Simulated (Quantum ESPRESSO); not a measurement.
# CeH2: which magnetic order is lowest

Aim: find out which collinear order of CeH2 costs least.

Main program and level: Quantum ESPRESSO 7.5; PBE with U = 7.5 eV on Ce f (atomic projectors); plane waves with SSSP 1.3 efficiency PBE potentials, no spin-orbit coupling.

## (1) The starting structure

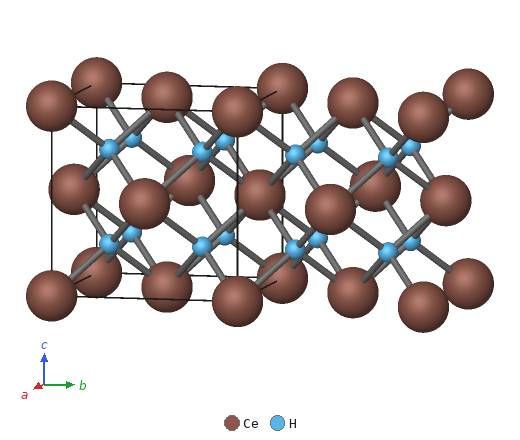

The starting structure, seen slightly off an axis (cerium brown, hydrogen blue). 1×2×1 cells are drawn. This picture shows the conventional cell, with its axes. Some periodic images of atoms are drawn too.

The cell comes from the Crystallography Open Database.

## (2) Start 1: ferro +

The signs are those of the starting moments on the seeded atoms, the atoms that are given a moment.

File pw.in:

```
&CONTROL
  calculation = 'scf'
  prefix = 'pwscf'
  outdir = './tmp'
  pseudo_dir = './pseudo'
  disk_io = 'nowf'
/
&SYSTEM
  ibrav = 0
  nat = 3
  ntyp = 2
  ecutwfc = 60
  ecutrho = 480
  nbnd = 30
  occupations = 'smearing'
  smearing = 'gaussian'
  degauss = 0.00734986
  nspin = 2
  starting_magnetization(1) = 0.0833
  starting_magnetization(2) = 0
/
&ELECTRONS
  conv_thr = 6d-09
  electron_maxstep = 150
  mixing_beta = 0.3
/
ATOMIC_SPECIES
Ce    140.1160 Ce.paw.z_12.atompaw.wentzcovitch.v1.2.upf
H       1.0080 H.pbe-rrkjus_psl.1.0.0.UPF
CELL_PARAMETERS angstrom
   0.0000000000    2.7950000000    2.7950000000
   2.7950000000    0.0000000000    2.7950000000
   2.7950000000    2.7950000000    0.0000000000
ATOMIC_POSITIONS crystal
Ce      0.0000000000    0.0000000000    0.0000000000
H       0.2500000000    0.2500000000    0.2500000000
H       0.7500000000    0.7500000000    0.7500000000
K_POINTS automatic
8 8 8 0 0 0
HUBBARD {atomic}
U Ce-4f 7.5000
```

On the command line:

```sh
> OMP_NUM_THREADS=1 mpirun -n 2 pw.x -nk 2 -in pw.in > pw.out
```

Log:

```text
Program PWSCF v.7.5 starts

     file Ce.paw.z_12.atompaw.wentzcovitch.v1.2.upf: wavefunction(s)  6S 0P 5D 0D 4F 0F renormalized
     Message from routine setup:
     using ibrav=0 with symmetry is DISCOURAGED, use correct ibrav instead

     K-points division:     npool     =       2
     Subspace diagonalization in iterative solution of the eigenvalue problem:

     G-vector sticks info
     --------------------
     sticks:   dense  smooth     PW     G-vecs:    dense   smooth      PW
     Sum        1843     925    283                52345    18499    3119

     Using Slab Decomposition

     bravais-lattice index     =            0
     lattice parameter (alat)  =       7.4696  a.u.
     unit-cell volume          =     294.6945 (a.u.)^3
     number of atoms/cell      =            3
     number of atomic types    =            2
     number of electrons       =        14.00
     number of Kohn-Sham states=           30
     kinetic-energy cutoff     =      60.0000  Ry
     charge density cutoff     =     480.0000  Ry
     scf convergence threshold =      6.0E-09
     mixing beta               =       0.3000
     number of iterations used =            8  plain     mixing
     Exchange-correlation= PBE
                           (   1   4   3   4   0   0   0)
     Hubbard projectors: atomic
     Hubbard parameters of DFT+U (Dudarev formulation) in eV:
     U(Ce-4f) =  7.5000

     Internal variables: lda_plus_u =T, lda_plus_u_kind = 0

     Internal variables: orbital_resolved =F, hub_pot_fix =F, apply_U = F

     celldm(1)=   7.469571  celldm(2)=   0.000000  celldm(3)=   0.000000
     celldm(4)=   0.000000  celldm(5)=   0.000000  celldm(6)=   0.000000

     crystal axes: (cart. coord. in units of alat)
               a(1) = (   0.000000   0.707107   0.707107 )
               a(2) = (   0.707107   0.000000   0.707107 )
               a(3) = (   0.707107   0.707107   0.000000 )

     reciprocal axes: (cart. coord. in units 2 pi/alat)
               b(1) = ( -0.707107  0.707107  0.707107 )
               b(2) = (  0.707107 -0.707107  0.707107 )
               b(3) = (  0.707107  0.707107 -0.707107 )

     PseudoPot. # 1 for Ce read from file:
     Ce.paw.z_12.atompaw.wentzcovitch.v1.2.upf
     Pseudo is Projector augmented-wave + core cor, Zval = 12.0
     Generated using ATOMPAW code
     Shape of augmentation charge: BESSEL
     Using radial grid of 1102 points,  8 beta functions with:
                l(1) =   0
                l(2) =   0
                l(3) =   1
                l(4) =   1
                l(5) =   2
                l(6) =   2
                l(7) =   3
                l(8) =   3
     Q(r) pseudized with 0 coefficients

     PseudoPot. # 2 for H  read from file:
     H.pbe-rrkjus_psl.1.0.0.UPF
     Pseudo is Ultrasoft, Zval =  1.0
     Generated using "atomic" code by A. Dal Corso  v.5.1
     Using radial grid of  929 points,  2 beta functions with:
                l(1) =   0
                l(2) =   0
     Q(r) pseudized with 0 coefficients

     atomic species   valence    mass     pseudopotential
     Ce               12.00   140.11600     Ce( 1.00)
     H                 1.00     1.00800     H ( 1.00)

     Starting magnetic structure
     atomic species   magnetization
     Ce              0.083
     H               0.000

     48 Sym. Ops., with inversion, found

   Cartesian axes

     site n.     atom                  positions (alat units)
         1        Ce     tau(   1) = (   0.0000000   0.0000000   0.0000000  )
         2        H      tau(   2) = (   0.3535534   0.3535534   0.3535534  )
         3        H      tau(   3) = (   1.0606602   1.0606602   1.0606602  )

     number of k points=    29  Gaussian smearing, width (Ry)=  0.0073
                       cart. coord. in units 2pi/alat
        k(    1) = (   0.0000000   0.0000000   0.0000000), wk =   0.0019531
        k(    2) = (   0.0883883   0.0883883  -0.0883883), wk =   0.0156250
        k(    3) = (   0.1767767   0.1767767  -0.1767767), wk =   0.0156250
        k(    4) = (   0.2651650   0.2651650  -0.2651650), wk =   0.0156250
        k(    5) = (  -0.3535534  -0.3535534   0.3535534), wk =   0.0078125
        [... 24 further k-points ...]

     Dense  grid:    52345 G-vectors     FFT dimensions: (  54,  54,  54)

     Smooth grid:    18499 G-vectors     FFT dimensions: (  40,  40,  40)

     Generating pointlists ...
     new r_m :   0.2526 (alat units)  1.8868 (a.u.) for type    1
     new r_m :   0.2526 (alat units)  1.8868 (a.u.) for type    2

     Initial potential from superposition of free atoms

     starting charge      13.9930, renormalised to      14.0000

     STARTING HUBBARD OCCUPATIONS:

     =================== HUBBARD OCCUPATIONS ===================
     ------------------------ ATOM    1 ------------------------
     Tr[ns(  1)] (up, down, total) =   1.00000  0.00000  1.00000
     Atomic magnetic moment for atom   1 =   1.00000
     [... lines left out ...]
     Number of occupied Hubbard levels =    1.0000

     Atomic wfc used for Hubbard projectors are NOT orthogonalized

     Starting wfcs are   34 randomized atomic wfcs
     Checking if some PAW data can be deallocated...

     Self-consistent Calculation

     iteration #  1     ecut=    60.00 Ry     beta= 0.30
     Davidson diagonalization with overlap
     ethr =  1.00E-02,  avg # of iterations =  5.3

     =================== HUBBARD OCCUPATIONS ===================
     ------------------------ ATOM    1 ------------------------
     Tr[ns(  1)] (up, down, total) =   0.06738  0.04200  0.10937
     Atomic magnetic moment for atom   1 =   0.02538
     [... lines left out ...]
     Number of occupied Hubbard levels =    0.1094

     total energy              =    -484.19601208 Ry
     estimated scf accuracy    <       0.59840494 Ry

     total magnetization       =     0.30 Bohr mag/cell
     absolute magnetization    =     0.32 Bohr mag/cell

     iteration #  2     ecut=    60.00 Ry     beta= 0.30
     Davidson diagonalization with overlap
     ethr =  4.27E-03,  avg # of iterations =  1.2

     total energy              =    -484.27535680 Ry
     estimated scf accuracy    <       0.11754626 Ry

     total magnetization       =     0.78 Bohr mag/cell
     absolute magnetization    =     0.80 Bohr mag/cell

     iteration #  3     ecut=    60.00 Ry     beta= 0.30
     Davidson diagonalization with overlap
     ethr =  8.40E-04,  avg # of iterations =  1.4

     negative rho (up, down):  2.815E-03 0.000E+00

     total energy              =    -484.16505602 Ry
     estimated scf accuracy    <       0.29164285 Ry

     total magnetization       =     1.16 Bohr mag/cell
     absolute magnetization    =     1.18 Bohr mag/cell

     [... further iterations left out ...]

     iteration # 31     ecut=    60.00 Ry     beta= 0.30
     Davidson diagonalization with overlap
     ethr =  1.95E-09,  avg # of iterations =  2.2

     negative rho (up, down):  0.000E+00 4.821E-03

     total energy              =    -484.43375445 Ry
     estimated scf accuracy    <       0.00000011 Ry

     total magnetization       =     1.09 Bohr mag/cell
     absolute magnetization    =     1.14 Bohr mag/cell

     iteration # 32     ecut=    60.00 Ry     beta= 0.30
     Davidson diagonalization with overlap
     ethr =  7.72E-10,  avg # of iterations =  3.2

     negative rho (up, down):  0.000E+00 4.809E-03

     total energy              =    -484.43375845 Ry
     estimated scf accuracy    <       0.00000005 Ry

     total magnetization       =     1.08 Bohr mag/cell
     absolute magnetization    =     1.13 Bohr mag/cell

     iteration # 33     ecut=    60.00 Ry     beta= 0.30
     Davidson diagonalization with overlap
     ethr =  3.35E-10,  avg # of iterations =  2.0

     negative rho (up, down):  0.000E+00 4.810E-03

     total energy              =    -484.43375725 Ry
     estimated scf accuracy    <       0.00000003 Ry

     total magnetization       =     1.08 Bohr mag/cell
     absolute magnetization    =     1.13 Bohr mag/cell

     iteration # 34     ecut=    60.00 Ry     beta= 0.30
     Davidson diagonalization with overlap
     ethr =  1.93E-10,  avg # of iterations =  3.8

     negative rho (up, down):  0.000E+00 4.800E-03

     Magnetic moment per site  (integrated on atomic sphere of radius R)
     atom   1 (R=0.253)  charge=  7.4699  magn=  0.9515
     atom   2 (R=0.253)  charge=  1.4530  magn=  0.0019
     atom   3 (R=0.253)  charge=  1.4530  magn=  0.0019

     End of self-consistent calculation

     =================== HUBBARD OCCUPATIONS ===================
     ------------------------ ATOM    1 ------------------------
     Tr[ns(  1)] (up, down, total) =   1.01541  0.03742  1.05283
     Atomic magnetic moment for atom   1 =   0.97799
     [... lines left out ...]
     Number of occupied Hubbard levels =    1.0528

     [... lines left out ...]
     the Fermi energy is     9.6450 ev

!    total energy              =    -484.43375983 Ry
     estimated scf accuracy    <          4.1E-09 Ry
     smearing contrib. (-TS)   =      -0.00046151 Ry
     internal energy E=F+TS    =    -484.43329832 Ry

     The total energy is F=E-TS. E is the sum of the following terms:
     one-electron contribution =      -9.25157117 Ry
     hartree contribution      =      12.08620241 Ry
     xc contribution           =     -15.18439103 Ry
     ewald contribution        =     -67.21802572 Ry
     Hubbard energy            =       0.01659926 Ry
     one-center paw contrib.   =    -404.88211209 Ry

     total magnetization       =     1.07 Bohr mag/cell
     absolute magnetization    =     1.12 Bohr mag/cell

     convergence has been achieved in  34 iterations

=------------------------------------------------------------------------------=
   JOB DONE.
=------------------------------------------------------------------------------=
```

The job ended after 2.4 min (2 MPI ranks of Intel Xeon Platinum 8375C at 2.90GHz (Ice Lake), shared host; peak memory 0.72 GiB; 4.9 min of CPU time).

Spin moment in the atom's sphere by atom:

```tsv
atom	spin moment in the atom's sphere (μB)
Ce1	0.952
H2	0.002
H3	0.002
```

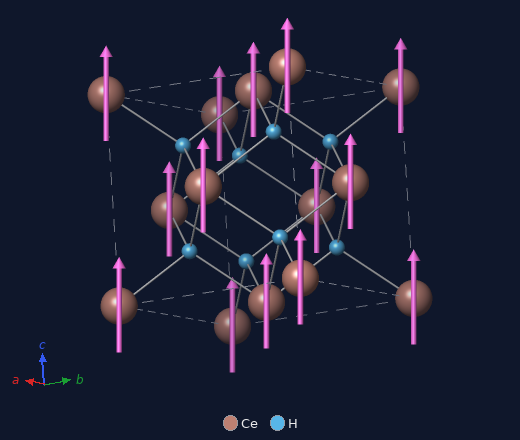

Spin moment in the atom's sphere as arrows, the longest 0.952 μB. Up and down stand for the sign. Arrows give size and sign along the axis of quantisation, drawn up and down the page. Some periodic images of atoms are drawn too.

This step gave:

```
smearing term TS       : 0.006279 eV
magnetization          : 1.067 μB
absolute magnetization : 1.121 μB
final state            : ferromagnetic
```

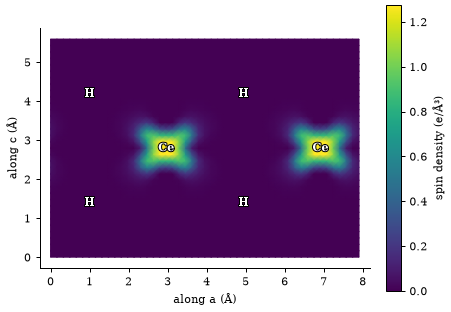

Spin density in the ac plane of a cell with a along [110], b along [-110] and c along [001] of the cube at fractional y = 0.000, with atoms of Ce and H within 0.2 Å of it. The map starts off the cell's origin, so that atoms lie inside it.

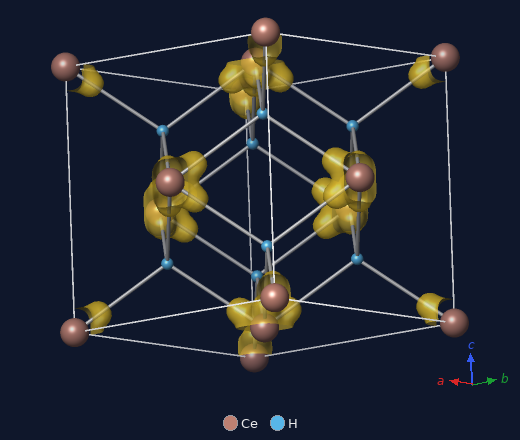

Surface of spin density = 0.22 e/Å³, which holds about 70 % of the integral of its size.

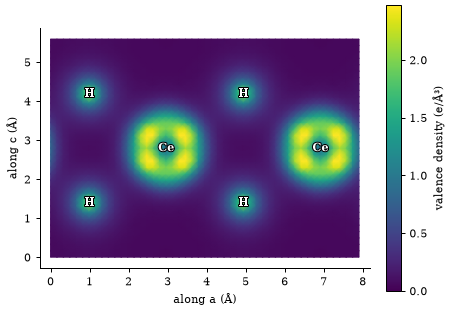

Valence density in the ac plane of a cell with a along [110], b along [-110] and c along [001] of the cube at fractional y = 0.000, with atoms of Ce and H within 0.2 Å of it. It is the smooth field of the valence electrons, not physical close to the nuclei. The map starts off the cell's origin, so that atoms lie inside it.

[end of part 1 of 2]

[Logs and program files are shortened in this print: banners, set-up blocks, solver, clock and traceback lines can be left out without a mark of their own.]

[Logs are printed without paths, hosts, clocks, repeated set-up lines and the standing remarks that a program may print on its own settings, such as how far it seeks lower states.]

[Hosts, paths, dates, database ids (printed as entryN), source tags and the programs' standing remarks are cut or masked in the printed files.]

[Where a cell is said to come from a database of computed structures, the database is the Materials Project.]
